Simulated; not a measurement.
## LuP (Fm-3m): cost and accuracy of phonon frequencies

Aim: how much do the phonons of LuP (Fm-3m) hang on the functional and the potentials, and what does each cost?

Calculated with an electronic-structure code; DFT PBEsol, scalar-relativistic, plane waves, PAW, in the first sound run; inputs show where later runs differ.

**1. Set-up**

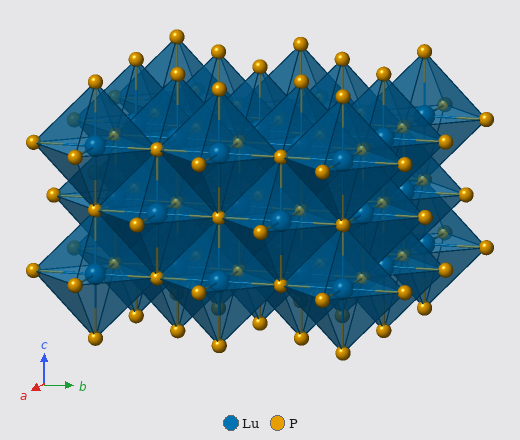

The cell as given, slightly off an axis (lutetium blue, phosphorus orange). 2×2×1 cells are drawn. This picture shows the conventional cell, with its axes. Some periodic images of atoms are drawn too.

**2. Relaxation**

Harmonic phonons are second derivatives at a point where the forces vanish, and they are wanted at zero stress, so atoms and cell are relaxed first.

Contents of input.yaml:

```yaml
crystal:
  lattice:
    - [0.0, 2.7618574834, 2.7618574834]
    - [2.7618574834, 0.0, 2.7618574834]
    - [2.7618574834, 2.7618574834, 0.0]
  atoms:
    - { symbol: Lu, position: [0.0, 0.0, 0.0] }
    - { symbol: P, position: [0.5, 0.5, 0.5] }
kpoints:
  mp_grid: { grid: [12, 12, 12] }
hamiltonian:
  xc: pbesol
scf:
  occupations: { method: gaussian, width: 0.1 }
output:
  forces: true
  stress: true
  eigenvalues: true
relax:
  adjacent_minimum: "off"
  f_tol: 0.005
  max_steps: 80
  cell: { stress_tol: 0.05 }
```

On the command line:

```
$ dft run input.yaml --threads 4 --pin off --max-ram 7168MiB --backend cpu --events-out ev --progress --plain --runs-dir out
```

Numbers of over 12 decimals in the logs are rounded to 6 here.

Output:

```text
Engine: dft, aarch64-unknown-linux-gnu
Pseudopotentials: kind: paw
Pseudopotential: Lu, paw, valence charge 25, recommended cutoff 420 eV (normal), Lu.paw
Pseudopotential: P, paw, valence charge 5, recommended cutoff 420 eV (normal), P.paw
Functional definition: PBEsol
  exchange = pbesol_x
  correlation = pbesol_c
Crystal: 2 atoms, lattice volume = 42.134 Å³
Basis set: ecut = 420 eV, 869 PW (Γ), exchange–correlation on 54×54×54 points (8 copies of the dense FFT grid, shifted against one another)
Bands: 19, of which v1, the nominal top of the filled ones, is band 15 counted from 1 (14 counted from 0)
Symmetry: 48 space group operations
Space group: Fm-3m (ITA 225), of the structure as read, at distance tolerance 3.5e-5 Å
k-points: 72 of 1728
Non-local potential: Lu, projectors of the file, l = 0: 3, l = 1: 2, l = 2: 2, l = 3: 3
Non-local potential: P, projectors of the file, l = 0: 2, l = 1: 2, l = 2: 2
PAW form: soft (Blöchl's): semilocal exchange-correlation on the pseudo side does not see the compensation charge
PAW frozen core: Lu, regenerated for the run's functional, and the local potential with it (the file was generated under x = pbe(κ = 0.804, μ = 0.219515), c = pbe(β = 0.066725))
PAW frozen core: P, regenerated for the run's functional, and the local potential with it (the file was generated under x = pbe(κ = 0.804, μ = 0.219515), c = pbe(β = 0.066725))
PAW one-centre angular grid: Lu, 590 points (default); XC on 64 Gauss nodes
PAW one-centre angular grid: P, 110 points (default); XC on 64 Gauss nodes
Initial density: superposition of atomic densities (neutral atoms: chi_scale 0, normalization atom), corrected by the library's trained network
Initial wavefunctions: pseudopotential atomic-orbital guess
Functional: x = pbesol(κ = 0.804, μ = 0.123457), c = pbesol(β = 0.046)
SCF iter   1: F=—  HF=-15354.727974 eV  |F-HF|=—  |Δ(HF+E_count)|=         —  Δρ=3.63e-3  dr2=9.89e-3  ethr=1.77e-3  ⟨swp⟩=5.6  Hψ=7803  notcnv=0
preconditioner: auto → none  [insulator: Δε(μ)=0.157 eV  Ē_g=12.897 eV  σ=0.100 eV  W_gap=0.60  n_scr=14 (ndim 8)  ℏωp=30.3 eV  f_vac=0.000  D(μ)=0.19/eV (n_scr^D=0)  ε∞_Penn≈6.5]
SCF iter   2: F=—  HF=-15354.723857 eV  |F-HF|=—  |Δ(HF+E_count)|=   4.12e-3  Δρ=1.04e-3  dr2=5.30e-4  ethr=3.30e-5  ⟨swp⟩=2.5  Hψ=3216  notcnv=0
SCF iter   3: F=—  HF=-15354.723745 eV  |F-HF|=—  |Δ(HF+E_count)|=   1.13e-4  Δρ=4.99e-4  dr2=4.44e-5  ethr=1.77e-6  ⟨swp⟩=2.3  Hψ=2563  notcnv=0
SCF iter   4: F=—  HF=-15354.723776 eV  |F-HF|=—  |Δ(HF+E_count)|=   3.12e-5  Δρ=2.77e-4  dr2=2.48e-5  ethr=1.48e-7  ⟨swp⟩=3.2  Hψ=3117  notcnv=0
SCF iter   5: F=—  HF=-15354.723751 eV  |F-HF|=—  |Δ(HF+E_count)|=   2.45e-5  Δρ=3.39e-5  dr2=6.50e-7  ethr=8.28e-8  ⟨swp⟩=3.2  Hψ=2989  notcnv=0
SCF iter   6: F=-15354.723751 eV  HF=-15354.723751 eV  |F-HF|=1.36e-9  |Δ(HF+E_count)|=   2.44e-7  Δρ=5.68e-6  dr2=6.99e-9  ethr=3.33e-10  ⟨swp⟩=9.9  Hψ=9571  notcnv=0
SCF 1 converged in 6 iterations: F = -15354.723751 eV  dr2 = 6.99e-9
  greatest PAW one-centre occupation: 0.998 electrons in one spin orbital (limit 2), on the Lu atom at site 0 (counted from 0), in its partial waves of l = 0
relax step   1: F+E_penalty+E_count = -15354.72375103 eV  Δ(F+E_penalty+E_count) = +0.000e0 eV  max|allowed force component| = 1.828e-29 eV/Å  Δτ_max = 0.0000 Å  P = -3.684 GPa  Ω = 42.134 Å³  (6 SCF iters, dr2 threshold 1.00e-7 eV, accepted)
Crystal: 2 atoms, lattice volume = 38.825 Å³
Basis set: ecut = 420 eV, 749 PW (Γ), exchange–correlation on 54×54×54 points (8 copies of the dense FFT grid, shifted against one another)
Initial density: handed on by an earlier stage of this run
Initial wavefunctions: those handed on with the density
iter 1 solved again at ethr=9.79e-6 eV; its pass at ethr=3.10e-3 eV (dr2=2.94e-3 eV) is discarded
SCF iter   1: F=—  HF=-15354.727440 eV  |F-HF|=—  |Δ(HF+E_count)|=         —  Δρ=4.03e-3  dr2=2.96e-3  ethr=9.79e-6  ⟨swp⟩=2.4  Hψ=11404  notcnv=0
preconditioner: auto → none  [insulator: Δε(μ)=0.146 eV  Ē_g=12.956 eV  σ=0.100 eV  W_gap=0.63  n_scr=14 (ndim 8)  ℏωp=31.5 eV  f_vac=0.000  D(μ)=0.24/eV (n_scr^D=0)  ε∞_Penn≈6.9]
SCF iter   2: F=—  HF=-15354.726183 eV  |F-HF|=—  |Δ(HF+E_count)|=   1.26e-3  Δρ=1.09e-3  dr2=6.55e-4  ethr=9.79e-6  ⟨swp⟩=3.3  Hψ=2842  notcnv=0
SCF iter   3: F=—  HF=-15354.725719 eV  |F-HF|=—  |Δ(HF+E_count)|=   4.64e-4  Δρ=1.22e-3  dr2=2.76e-4  ethr=2.18e-6  ⟨swp⟩=3.1  Hψ=3035  notcnv=0
SCF iter   4: F=—  HF=-15354.725602 eV  |F-HF|=—  |Δ(HF+E_count)|=   1.17e-4  Δρ=4.27e-4  dr2=4.59e-5  ethr=9.22e-7  ⟨swp⟩=2.5  Hψ=3074  notcnv=0
SCF iter   5: F=—  HF=-15354.725582 eV  |F-HF|=—  |Δ(HF+E_count)|=   1.98e-5  Δρ=8.43e-5  dr2=2.36e-6  ethr=1.53e-7  ⟨swp⟩=2.0  Hψ=2429  notcnv=0
SCF iter   6: F=—  HF=-15354.725581 eV  |F-HF|=—  |Δ(HF+E_count)|=   3.44e-7  Δρ=3.17e-5  dr2=2.11e-7  ethr=7.86e-9  ⟨swp⟩=2.3  Hψ=2464  notcnv=0
SCF iter   7: F=-15354.725581 eV  HF=-15354.725581 eV  |F-HF|=8.12e-9  |Δ(HF+E_count)|=   1.31e-7  Δρ=6.41e-6  dr2=9.22e-9  ethr=6.67e-10  ⟨swp⟩=8.8  Hψ=8839  notcnv=0
SCF 2 converged in 7 iterations: F = -15354.725581 eV  dr2 = 9.22e-9
relax step   2: F+E_penalty+E_count = -15354.72558133 eV  Δ(F+E_penalty+E_count) = -1.830e-3 eV  max|allowed force component| = 1.824e-30 eV/Å  Δτ_max = 0.0000 Å  P = +4.089 GPa  Ω = 38.825 Å³  energy of the carried Pulay correction = +9.515e-4 eV  (7 SCF iters, dr2 threshold 2.00e-7 eV, accepted)
Crystal: 2 atoms, lattice volume = 40.498 Å³
iter 1 solved again at ethr=2.75e-6 eV; its pass at ethr=3.10e-3 eV (dr2=8.25e-4 eV) is discarded
SCF iter   1: F=—  HF=-15354.745202 eV  |F-HF|=—  |Δ(HF+E_count)|=         —  Δρ=2.22e-3  dr2=9.32e-4  ethr=2.75e-6  ⟨swp⟩=3.0  Hψ=10895  notcnv=0
preconditioner: auto → none  [insulator: Δε(μ)=0.156 eV  Ē_g=12.971 eV  σ=0.100 eV  W_gap=0.61  n_scr=14 (ndim 8)  ℏωp=30.9 eV  f_vac=0.000  D(μ)=0.19/eV (n_scr^D=0)  ε∞_Penn≈6.7]
SCF iter   2: F=—  HF=-15354.744840 eV  |F-HF|=—  |Δ(HF+E_count)|=   3.62e-4  Δρ=5.61e-4  dr2=1.92e-4  ethr=2.75e-6  ⟨swp⟩=3.2  Hψ=2896  notcnv=0
SCF iter   3: F=—  HF=-15354.744681 eV  |F-HF|=—  |Δ(HF+E_count)|=   1.59e-4  Δρ=6.29e-4  dr2=7.97e-5  ethr=6.42e-7  ⟨swp⟩=3.1  Hψ=3039  notcnv=0
SCF iter   4: F=—  HF=-15354.744649 eV  |F-HF|=—  |Δ(HF+E_count)|=   3.26e-5  Δρ=1.84e-4  dr2=1.10e-5  ethr=2.66e-7  ⟨swp⟩=2.3  Hψ=2483  notcnv=0
SCF iter   5: F=—  HF=-15354.744644 eV  |F-HF|=—  |Δ(HF+E_count)|=   4.72e-6  Δρ=3.52e-5  dr2=3.88e-7  ethr=3.68e-8  ⟨swp⟩=2.0  Hψ=2443  notcnv=0
SCF iter   6: F=-15354.744644 eV  HF=-15354.744644 eV  |F-HF|=8.42e-9  |Δ(HF+E_count)|=   6.81e-8  Δρ=6.25e-6  dr2=1.16e-8  ethr=6.67e-10  ⟨swp⟩=9.1  Hψ=9153  notcnv=0
SCF 3 converged in 6 iterations: F = -15354.744644 eV  dr2 = 1.16e-8
relax step   3: F+E_penalty+E_count = -15354.74464403 eV  Δ(F+E_penalty+E_count) = -1.906e-2 eV  max|allowed force component| = 1.865e-30 eV/Å  Δτ_max = 0.0000 Å  P = -0.208 GPa  Ω = 40.498 Å³  energy of the carried Pulay correction = +4.608e-4 eV  (6 SCF iters, dr2 threshold 2.00e-7 eV, accepted)
[...]
relax step   4: F+E_penalty+E_count = -15354.74472593 eV  Δ(F+E_penalty+E_count) = -8.190e-5 eV  max|allowed force component| = 9.072e-30 eV/Å  Δτ_max = 0.0000 Å  P = -0.011 GPa  Ω = 40.414 Å³  energy of the carried Pulay correction = +4.851e-4 eV  (4 SCF iters, dr2 threshold 1.08e-7 eV, accepted)
Initial wavefunctions: pseudopotential atomic-orbital guess (no wavefunctions were taken with the density)
iter 1 solved again at ethr=1.34e-8 eV; its pass at ethr=3.10e-3 eV (dr2=4.02e-6 eV) is discarded
SCF iter   1: F=—  HF=-15354.744298 eV  |F-HF|=—  |Δ(HF+E_count)|=         —  Δρ=4.25e-5  dr2=1.44e-7  ethr=1.34e-8  ⟨swp⟩=5.7  Hψ=14565  notcnv=0
preconditioner: auto → none  [insulator: Δε(μ)=0.155 eV  Ē_g=12.946 eV  σ=0.100 eV  W_gap=0.61  n_scr=14 (ndim 8)  ℏωp=30.9 eV  f_vac=0.000  D(μ)=0.19/eV (n_scr^D=0)  ε∞_Penn≈6.7]
SCF iter   2: F=—  HF=-15354.744298 eV  |F-HF|=—  |Δ(HF+E_count)|=   9.06e-7  Δρ=3.08e-5  dr2=1.63e-7  ethr=4.81e-10  ⟨swp⟩=3.1  Hψ=3290  notcnv=0
SCF iter   3: F=—  HF=-15354.744298 eV  |F-HF|=—  |Δ(HF+E_count)|=   2.57e-8  Δρ=1.35e-5  dr2=1.71e-8  ethr=4.81e-10  ⟨swp⟩=3.1  Hψ=2838  notcnv=0
SCF iter   4: F=—  HF=-15354.744298 eV  |F-HF|=—  |Δ(HF+E_count)|=   7.57e-9  Δρ=6.56e-6  dr2=2.75e-9  ethr=5.69e-11  ⟨swp⟩=2.3  Hψ=2523  notcnv=0
SCF iter   5: F=—  HF=-15354.744298 eV  |F-HF|=—  |Δ(HF+E_count)|=   4.73e-9  Δρ=2.20e-6  dr2=6.22e-10  ethr=9.16e-12  ⟨swp⟩=2.5  Hψ=2718  notcnv=0
SCF iter   6: F=-15354.744298 eV  HF=-15354.744298 eV  |F-HF|=1.46e-11  |Δ(HF+E_count)|=  5.06e-10  Δρ=4.27e-7  dr2=1.57e-11  ethr=1.00e-12  ⟨swp⟩=8.3  Hψ=11190  notcnv=0
SCF 5 converged in 6 iterations: F = -15354.744298 eV  dr2 = 1.57e-11
relax step   5: F+E_penalty+E_count = -15354.74429848 eV  Δ(F+E_penalty+E_count) = +4.274e-4 eV  max|allowed force component| = 6.903e-31 eV/Å  Δτ_max = 0.0000 Å  P = -0.020 GPa  Ω = 40.414 Å³  stress off target by 2.02e-2 GPa  SCF on the basis re-selected at this cell (its energy is not comparable with the rows above)  (6 SCF iters)
basis re-selected at this cell: Δ(F+E_penalty+E_count) = +4.274e-4 eV, ΔP = -0.009 GPa vs the last step (what re-selecting the basis moved, of the pressure what is left beyond the Pulay correction that the steps carried, after the strain that the cell walked since its last selection, with what the two solves' SCF thresholds leave and, on support functions, any second-order correction that the steps lacked; it is no m [...]
SCF converged after 6 iterations
Free energy (F): -15354.744298 eV
Harris-Foulkes:  -15354.744298 eV  (|F-HF|=1.46e-11)
Internal energy: -15354.743329 eV  (E = F + TS)
E sigma→0 (E₀):  -15354.743814 eV
Entropy (-TS):   -0.000970 eV (-0.485 meV/atom)
Fermi energy:    13.025626 eV
--- Per-component energies (eV) ---
  E_band       = 28.847025
  E_kinetic    = 493.036656
  E_local      = -7051.878192  (includes V_loc(G=0)·N_el)
  E_nonlocal   = 614.748467
  E_hartree    = 2975.961715
  E_xc         = -279.994919
  E_vxc        = -321.472473  (∫ρ·V_xc dr)
  E_paw        = -7808.988518  (= ΣΔE_a)
  E_vpaw       = 342.489137  (= ΣTr[D̂ρ^β])
  E_aug_tail   = 0.000036  (compensation charges beyond the density's cutoff)
  E_ewald      = -4298.866838
  E_core_change = 1.238264  (= ΣΔE_core)
  E_smearing   = -0.000970  (= −TS)
  E_closure    = 0.000000  (closes the sum)
  Σ components = -15354.744298   (vs F -15354.744298, Δ=0.00e0)
--- Forces (eV/Å), atoms counted from 1 ---
  atom   1  Lu     0.00000000    -0.00000000     0.00000000
  atom   2  P      0.00000000    -0.00000000    -0.00000000
  max |Σ_I F_I| component: 1.77e-30 eV/Å
--- Stress (GPa, compression-positive) ---
       -0.020196      -0.000000      -0.000000
       -0.000000      -0.020196      -0.000000
       -0.000000      -0.000000      -0.020196
  P = ⅓ Tr σ = -0.0202 GPa (-0.202 kbar)
--- Band table (eV; the first three rows and the last of 72) ---
  k-point 0: bands = [... 11 lower, 8.7761, 13.7304, 13.7304, 13.7304, 14.5747, 14.5747, 14.5747, 15.4792]
  k-point 1: bands = [... 11 lower, 8.7762, 12.9034, 13.2068, 13.2068, 14.7823, 14.7823, 14.9412, 16.0695]
  k-point 2: bands = [... 11 lower, 8.7766, 11.6213, 12.4307, 12.4307, 15.1877, 15.1877, 15.2180, 17.2498]
  k-point 71: bands = [... 11 lower, 8.7723, 10.2993, 10.2993, 10.3623, 16.3078, 16.3078, 16.7564, 18.9714]
--- Relaxed structure (4 steps of the walk, 4 accepted, 1 SCFs on fresh bases) ---
  F+E_penalty+E_count = -15354.74429848 eV   max|allowed force component| = 6.903e-31 eV/Å   (the final SCF, on the basis selected at the relaxed cell)
  cell:  # Å, volume = 40.4141 Å³
    - [0, 2.723752, 2.723752]
    - [2.723752, 0, 2.723752]
    - [2.723752, 2.723752, 0]
  atoms:
    - { symbol: Lu, position: [0, 0, 0] }
    - { symbol: P, position: [0.5, 0.5, 0.5] }
```

The job ended after 5.1 s (4 threads of Arm Neoverse V2, shared host; peak memory 0.39 GiB).

Relaxation path:

| step | energy less that of the first step (eV) | largest force component (eV/Å) | pressure (GPa) | volume (Å³) |
| --- | --- | --- | --- | --- |
| 1 | 0.0000 | 0.0000 | -3.68 | 42.13 |
| 2 | -0.0018 | 0.0000 | 4.09 | 38.83 |
| 3 | -0.0209 | 0.0000 | -0.21 | 40.50 |
| 4 | -0.0210 | 0.0000 | -0.01 | 40.41 |
| 5* | -0.0205 | 0.0000 | -0.02 | 40.41 |

Relaxation steps marked * repeat the geometry before them on a plane-wave basis chosen anew for their cell, so energy and pressure can jump there.

The run keeps the 48 symmetry operations that it works with, so distortions that break them were not tested.

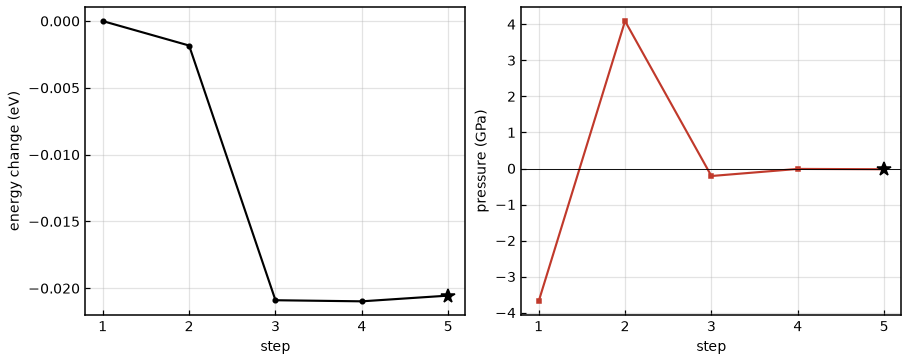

Energy and pressure along the relaxation. Stars mark steps on a basis chosen anew.

| conventional cell, symmetrised | before | after | change |
| --- | --- | --- | --- |
| a (Å) | 5.524 | 5.448 | -1.4 % |
| b (Å) | 5.524 | 5.448 | -1.4 % |
| c (Å) | 5.524 | 5.448 | -1.4 % |
| volume (Å³/atom) | 21.07 | 20.21 | -4.1 % |

The relaxed structure:

```cif
data_structure
_symmetry_space_group_name_H-M 'P 1'
_symmetry_Int_Tables_number 1
_cell_length_a 3.8520
_cell_length_b 3.8520
_cell_length_c 3.8520
_cell_angle_alpha 60.000
_cell_angle_beta 60.000
_cell_angle_gamma 60.000
_cell_volume 40.41
loop_
_atom_site_label
_atom_site_type_symbol
_atom_site_fract_x
_atom_site_fract_y
_atom_site_fract_z
_atom_site_occupancy
Lu1 Lu 0.00000 0.00000 0.00000 1
P2 P 0.50000 0.50000 0.50000 1
```

Numbers from this step:

```
pressure          : -0.02020 GPa
volume per atom   : 20.21 Å³
gap on the k-mesh : 0 eV
```

In this step the volume went from 21.07 to 20.21 Å³/atom.

**3. Relaxing to small forces for the phonons**

Phonons need a cell at rest on their own settings, so the relaxation is repeated with tight tolerances on forces and stress on the k mesh and occupations of the first response run.

input.yaml, the sections that differ from step 2:

```yaml
crystal:
  lattice:
    - [0.0, 2.7237523309, 2.7237523309]
    - [2.7237523309, 0.0, 2.7237523309]
    - [2.7237523309, 2.7237523309, 0.0]
  atoms:
    - { symbol: Lu, position: [0.0, 0.0, 0.0] }
    - { symbol: P, position: [0.5, 0.5, 0.5] }
scf:
  occupations: { method: methfessel_paxton, width: 0.15 }
relax:
  adjacent_minimum: "off"
  f_tol: 0.001
  max_steps: 60
  cell: { stress_tol: 0.01 }
# kpoints, hamiltonian, output: as in step 2
```

Output:

```text
[...]
Crystal: 2 atoms, lattice volume = 40.414 Å³
Basis set: ecut = 420 eV, 749 PW (Γ), exchange–correlation on 54×54×54 points (8 copies of the dense FFT grid, shifted against one another)
Bands: 19, of which v1, the nominal top of the filled ones, is band 15 counted from 1 (14 counted from 0)
Symmetry: 48 space group operations
[...]
k-points: 72 of 1728
[...]
k-point 71: bands = [... 11 lower, 8.7759, 10.3021, 10.3021, 10.3652, 16.3112, 16.3112, 16.7602, 18.9754]
--- Relaxed structure (3 steps of the walk, 3 accepted, 1 SCFs on fresh bases) ---
[...]
cell:  # Å, volume = 40.4061 Å³
    - [0, 2.723572, 2.723572]
    - [2.723572, 0, 2.723572]
    - [2.723572, 2.723572, 0]
  atoms:
    - { symbol: Lu, position: [0, 0, 0] }
    - { symbol: P, position: [0.5, 0.5, 0.5] }
[key lines of the parts left out:]
SCF converged after 5 iterations
Free energy (F): -15354.743742 eV
Fermi energy:    13.033650 eV
P = ⅓ Tr σ = -0.0000 GPa (-0.000 kbar)
```

Elapsed: 3.8 s, on 4 threads; peak memory 0.38 GiB.

Little changed from the start: no atom moved by 0.005 Å and no cell edge by 0.1 %.

This step gave:

* pressure: -3.65e-5 GPa
* volume per atom: 20.20 Å³

The forces vanish by symmetry and the pressure is 0.000 GPa, within the tolerances set. The cell now holds 20.20 Å³/atom.

[end of part 1 of 2]

[Logs are printed without paths, hosts, clocks, repeated set-up lines and the standing remarks that a program may print on its own settings, such as how far it seeks lower states.]

[Hosts, paths, dates, database ids (printed as entryN), source tags and the programs' standing remarks are cut or masked in the printed files.]
